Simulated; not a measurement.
# CH3F2OTa: a spread of methods and bases, part 2 of 2

Gaussian basis; the settings change from run to run. The steps go on from the part before.

### Step 7. RPBE/def2-SVP

This run has multiplicity 3, a point charge of 0.50 e beside it.

Input file in.yaml:

```yaml
crystal:
  periodic: [false, false, false]
  atoms:
    - {symbol: C, position_ang: [-0.929874, -0.081286, 0.596465]}
    - {symbol: Ta, position_ang: [0.854835, 0.066409, -0.578582]}
    - {symbol: O, position_ang: [2.097518, -0.278686, 0.544281]}
    - {symbol: F, position_ang: [0.794302, -1.270368, -1.890674]}
    - {symbol: F, position_ang: [1.009360, 1.836771, -1.173765]}
    - {symbol: H, position_ang: [-1.820276, 0.117847, -0.008950]}
    - {symbol: H, position_ang: [-1.015364, -1.081982, 1.031161]}
    - {symbol: H, position_ang: [-0.898302, 0.634097, 1.424065]}
basis:
  gaussian: {orbitals: def2-SVP, point_charges: [{charge: 0.50, position_ang: [4.631, -0.824, -0.917]}]}
magnetization: {spin_polarized: true, initial_magnetization: 2}
hamiltonian: {xc: {name: RPBE}}
output: {forces: true}
```

The run is started by

```console
$ dft run in.yaml --threads 2 --pin off --events-out ev --progress --plain --max-ram 22528MiB --backend cpu
```

Standard output (excerpt; [...] marks lines left out):

```text
Functional definition: RPBE
  name "RPBE"
  cite "Hammer, Hansen & Nørskov, Phys. Rev. B 59, 7413 (1999) doi:10.1103/PhysRevB.59.7413"
  cite "Perdew, Burke & Ernzerhof, Phys. Rev. Lett. 77, 3865 (1996) doi:10.1103/PhysRevLett.77.3865"
[...]
1075 factors; their error is unknown
[...]
mean field -10113.75710959 eV, -371.6737184267 hartree, gradient 1.7e-6 eV, S^2 2.003346; 10 other end points of the search recorded, 0 dependent functions left out
[...]
reference -10113.75717105 eV, -371.6737206854 hartree; 25, 23 occupied and 78, 80 virtual orbitals, 1075 factors
Total energy: -10113.75717105 eV, -371.6737206854 hartree
Atom 0 at    -0.929874    -0.081286     0.596465 Å, force    -2.831031    -0.205341     1.549113 eV/Å
Atom 1 at     0.854835     0.066409    -0.578582 Å, force    -0.893195     0.483301    -0.517798 eV/Å
Atom 2 at     2.097518    -0.278686     0.544281 Å, force     3.303143    -0.935412     2.483252 eV/Å
Atom 3 at     0.794302    -1.270368    -1.890674 Å, force    -0.216222    -1.493465    -2.011912 eV/Å
Atom 4 at     1.009360     1.836771    -1.173765 Å, force    -0.022707     2.093748    -1.165639 eV/Å
Atom 5 at    -1.820276     0.117847    -0.008950 Å, force    -0.125075     0.189387    -0.792655 eV/Å
Atom 6 at    -1.015364    -1.081982     1.031161 Å, force     0.385019    -0.994183    -0.045773 eV/Å
Atom 7 at    -0.898302     0.634097     1.424065 Å, force     0.507309     0.861526     0.376524 eV/Å
Dipole moment:    -1.076259     0.044518     0.287816 e Å
```

It took 14 s on 2 threads of AMD EPYC 7R13, shared host; peak memory 0.29 GiB.

Largest force 4.237 eV/Å, dipole 5.36 D, ⟨S²⟩ 2.003.

### Step 8. r2SCAN50/x2c-TZVPPall

Options: unrestricted orbitals, coordinates scaled by 0.96, D4 dispersion.

Input file in.yaml:

```yaml
crystal:
  periodic: [false, false, false]
  atoms:
    - {symbol: C, position_ang: [-0.892679, -0.078035, 0.572606]}
    - {symbol: Ta, position_ang: [0.820642, 0.063752, -0.555439]}
    - {symbol: O, position_ang: [2.013617, -0.267539, 0.522510]}
    - {symbol: F, position_ang: [0.762530, -1.219554, -1.815047]}
    - {symbol: F, position_ang: [0.968986, 1.763300, -1.126815]}
    - {symbol: H, position_ang: [-1.747465, 0.113133, -0.008592]}
    - {symbol: H, position_ang: [-0.974750, -1.038703, 0.989915]}
    - {symbol: H, position_ang: [-0.862370, 0.608733, 1.367103]}
basis:
  gaussian: {orbitals: x2c-TZVPPall}
magnetization: {spin_polarized: true, initial_magnetization: 0}
hamiltonian: {xc: {name: r2SCAN50}, dispersion: d4}
output: {forces: true}
```

The command is unchanged.

Standard output (excerpt; [...] marks lines left out):

```text
Functional definition: r2SCAN50
  name "r2SCAN50"
  cite "Bursch, Neugebauer, Ehlert & Grimme, J. Chem. Phys. 156, 134105 (2022) doi:10.1063/5.0086040"
  cite "Furness, Kaplan, Ning, Perdew & Sun, J. Phys. Chem. Lett. 11, 8208 (2020) doi:10.1021/acs.jpclett.0c02405"
  cite "Furness, Kaplan, Ning, Perdew & Sun, J. Phys. Chem. Lett. 11, 9248 (2020) doi:10.1021/acs.jpclett.0c03077"
  parent r2scan
[...]
1936 factors; their error is unknown
[...]
mean field -433259.14102034 eV, -15921.9797589041 hartree, gradient 6.2e-5 eV, S^2 0.000000; 0 other end points of the search recorded, 0 dependent functions left out
[...]
reference -433259.14103589 eV, -15921.9797594755 hartree; 54, 54 occupied and 209, 209 virtual orbitals, 1936 factors
Total energy: -433259.18910686 eV, -15921.9815260509 hartree
Relativity: scalar
Atom 0 at    -0.892679    -0.078035     0.572606 Å, force    -0.009641     0.019487    -0.088025 eV/Å
Atom 1 at     0.820642     0.063752    -0.555439 Å, force    -1.545855     0.296222    -0.819438 eV/Å
Atom 2 at     2.013617    -0.267539     0.522510 Å, force     2.601950    -0.707070     2.284625 eV/Å
Atom 3 at     0.762530    -1.219554    -1.815047 Å, force    -0.059704    -1.506584    -1.504342 eV/Å
Atom 4 at     0.968986     1.763300    -1.126815 Å, force     0.183095     2.004737    -0.693819 eV/Å
Atom 5 at    -1.747465     0.113133    -0.008592 Å, force    -1.088867     0.239913    -0.718392 eV/Å
Atom 6 at    -0.974750    -1.038703     0.989915 Å, force    -0.110516    -1.209342     0.532699 eV/Å
Atom 7 at    -0.862370     0.608733     1.367103 Å, force     0.029538     0.862637     1.006692 eV/Å
Dipole moment:    -0.537652     0.064922    -0.120041 e Å
```

It took 32 s on 2 threads of AMD EPYC 7R13, shared host; peak memory 1.7 GiB.

Largest force 3.534 eV/Å, dipole 2.66 D, ⟨S²⟩ 0.000.

### Step 9. HSE06/def2-TZVPD

Set apart from the defaults: charge +1, multiplicity 2, restricted open-shell orbitals.

Input file in.yaml:

```yaml
crystal:
  periodic: [false, false, false]
  atoms:
    - {symbol: C, position_ang: [-0.929874, -0.081286, 0.596465]}
    - {symbol: Ta, position_ang: [0.854835, 0.066409, -0.578582]}
    - {symbol: O, position_ang: [2.097518, -0.278686, 0.544281]}
    - {symbol: F, position_ang: [0.794302, -1.270368, -1.890674]}
    - {symbol: F, position_ang: [1.009360, 1.836771, -1.173765]}
    - {symbol: H, position_ang: [-1.820276, 0.117847, -0.008950]}
    - {symbol: H, position_ang: [-1.015364, -1.081982, 1.031161]}
    - {symbol: H, position_ang: [-0.898302, 0.634097, 1.424065]}
basis:
  gaussian: {orbitals: def2-TZVPD}
total_charge: 1
magnetization: {spin_polarized: false, initial_magnetization: 1}
hamiltonian: {xc: {name: HSE06}}
output: {forces: true}
```

The command is unchanged.

Standard output (excerpt; [...] marks lines left out):

```text
Functional definition: HSE06
  name "HSE06"
  cite "Heyd, Scuseria & Ernzerhof, J. Chem. Phys. 118, 8207 (2003) doi:10.1063/1.1564060"
  cite "Krukau, Vydrov, Izmaylov & Scuseria, J. Chem. Phys. 125, 224106 (2006) doi:10.1063/1.2404663"
  cite "Heyd & Scuseria, J. Chem. Phys. 120, 7274 (2004) doi:10.1063/1.1668634"
  cite "Ernzerhof & Perdew, J. Chem. Phys. 109, 3313 (1998) doi:10.1063/1.476928"
  cite "Perdew, Burke & Ernzerhof, Phys. Rev. Lett. 77, 3865 (1996) doi:10.1103/PhysRevLett.77.3865"
  parent pbe
[...]
  # The whole range is PBE's own exchange, as in plane waves. The composition of these papers is wPBEh.
[...]
1340 factors; their error is unknown
129 factors; integrals over basis functions are off by at most 3.8e-6 eV
[...]
mean field -10107.33192357 eV, -371.4375971956 hartree, gradient 5.3e-6 eV, S^2 0.750000; 7 other end points of the search recorded, 0 dependent functions left out
[...]
reference -10107.33198431 eV, -371.4375994278 hartree; 24, 23 occupied and 203, 204 virtual orbitals, 1340 factors
Total energy: -10107.33198431 eV, -371.4375994278 hartree
Atom 0 at    -0.929874    -0.081286     0.596465 Å, force    -3.824394    -0.135757     1.730036 eV/Å
Atom 1 at     0.854835     0.066409    -0.578582 Å, force     1.406818     0.187561    -1.232555 eV/Å
Atom 2 at     2.097518    -0.278686     0.544281 Å, force     0.115779     0.113016    -0.524016 eV/Å
Atom 3 at     0.794302    -1.270368    -1.890674 Å, force     0.133600     0.951458     0.883854 eV/Å
Atom 4 at     1.009360     1.836771    -1.173765 Å, force    -0.018870    -1.250549     0.375986 eV/Å
Atom 5 at    -1.820276     0.117847    -0.008950 Å, force     0.289004     0.131176    -0.653887 eV/Å
Atom 6 at    -1.015364    -1.081982     1.031161 Å, force     0.906207    -0.637109    -0.435678 eV/Å
Atom 7 at    -0.898302     0.634097     1.424065 Å, force     0.991856     0.640204    -0.143740 eV/Å
Dipole moment:    -1.204769    -0.056636     0.606799 e Å
```

It took 30 s on 2 threads of AMD EPYC 7R13, shared host; peak memory 0.98 GiB.

Largest force 4.200 eV/Å.

### Step 10. The runs in one table

| level | charge | multiplicity | geometry | functions | energy (eV) | time |
| --- | --- | --- | --- | --- | --- | --- |
| HSE06/def2-TZVPD | 0 | 1 | relaxed | 227 | -10118.781 | 11 s |
| B97M-V/def2-mTZVPP | 0 | 1 | shaken | 142 | -10122.670 | 7.5 s |
| rPW86-PBE/ANO-RCC-VTZP | 0 | 1 | relaxed | 266 | -433370.965 | 29 s |
| RPA/def2-TZVPP | 1 | 2 | relaxed | 222 | -10107.456 | 85 s |
| r2SCAN50/ANO-RCC-VTZP | 1 | 2 | shaken | 266 | -433241.465 | 94 s |
| RPBE/def2-SVP | 0 | 3 | relaxed, point charge | 103 | -10113.757 | 14 s |
| r2SCAN50/x2c-TZVPPall | 0 | 1 | scaled | 263 | -433259.189 | 32 s |
| HSE06/def2-TZVPD | 1 | 2 | relaxed | 227 | -10107.332 | 30 s |

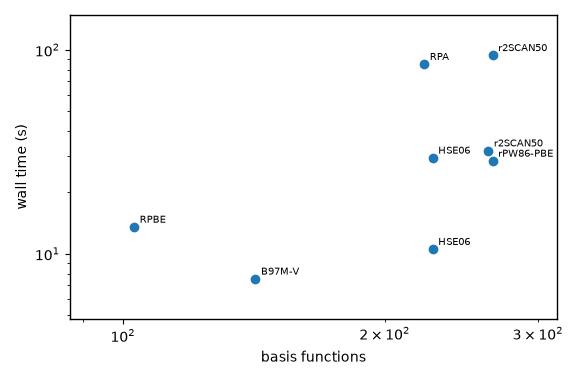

Wall time against the number of basis functions (shared host).

### Step 11. What came out

The summary covers parts 1 to 2.

```
                                         quantity                        value
                                             runs                            8
                                         quickest    B97M-V/def2-mTZVPP, 7.5 s
                                          slowest  r2SCAN50/ANO-RCC-VTZP, 94 s
spread of total energies, same state and geometry                  423252.2 eV
```

r2SCAN50/ANO-RCC-VTZP took 12 times as long as B97M-V/def2-mTZVPP. The jobs differ in tasks and options as well as level. The totals spread over 423252 eV; they can't be compared across methods or bases. Some of these runs are scalar-relativistic and others not, which shifts the totals of all-electron atoms past neon by eV; core potentials, where a basis has them, take the core out of the total altogether. At the PBE0-D4/def2-TZVP geometry and in the same state, runs without warnings or point charges leave forces up to 1.37 eV/Å (rPW86-PBE/ANO-RCC-VTZP), against 13.4 eV/Å where the atoms were moved.
